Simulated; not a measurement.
# Match the bands to the compounds

MoS₂, MoSe₂ and MoTe₂ in single layers of one structure, each from a PBE calculation by the program. They differ in one element alone, S, Se and Te, which stand in one column of the periodic table. Each panel has its zero at its own valence-band top.

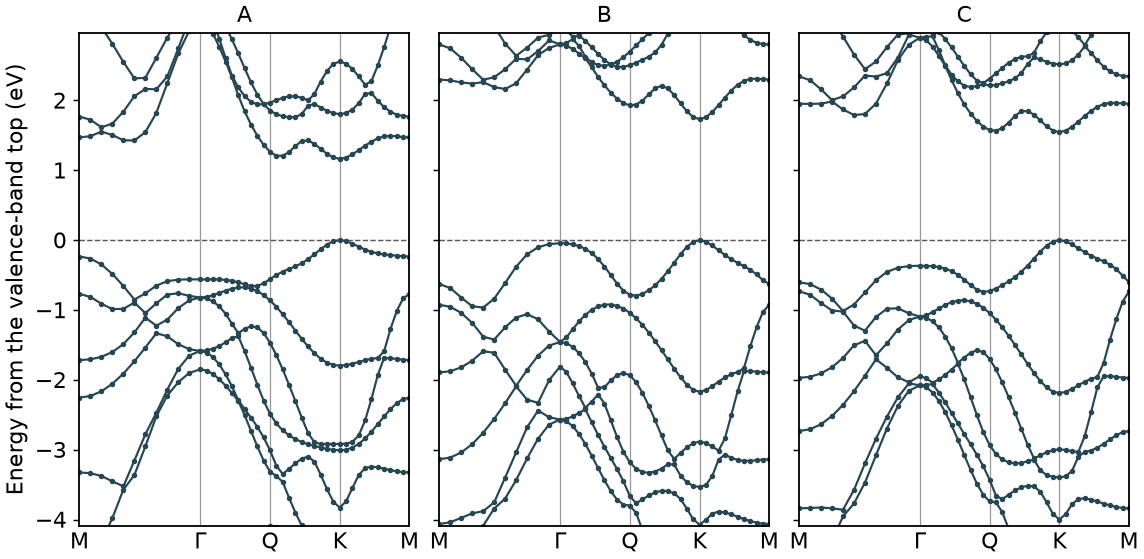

**Which panel shows which compound? The gap falls down the column in these runs.**

A is MoTe₂, B is MoS₂ and C is MoSe₂.

| compound | a (Å) | gap on the path (eV) | kind | valence top | conduction bottom |
| --- | --- | --- | --- | --- | --- |
| MoS₂ | 3.17 | 1.73 | direct | K | K |
| MoSe₂ | 3.29 | 1.55 | direct | K | K |
| MoTe₂ | 3.52 | 1.16 | direct | K | K |

All three gaps are direct on this path. Spin–orbit coupling is left out, which matters most for the heaviest of them.

Run times and hardware (SCF, fields at the nuclei and bands, PBE, 3 atoms, k-mesh 12×12×1, cutoff 420 eV), all on 4 threads of Arm Neoverse V2, shared host:

| formula | wall time |
| --- | --- |
| MoS2 | 3.5 s |
| MoSe2 | 5.8 s |
| Te2Mo | 7.6 s |
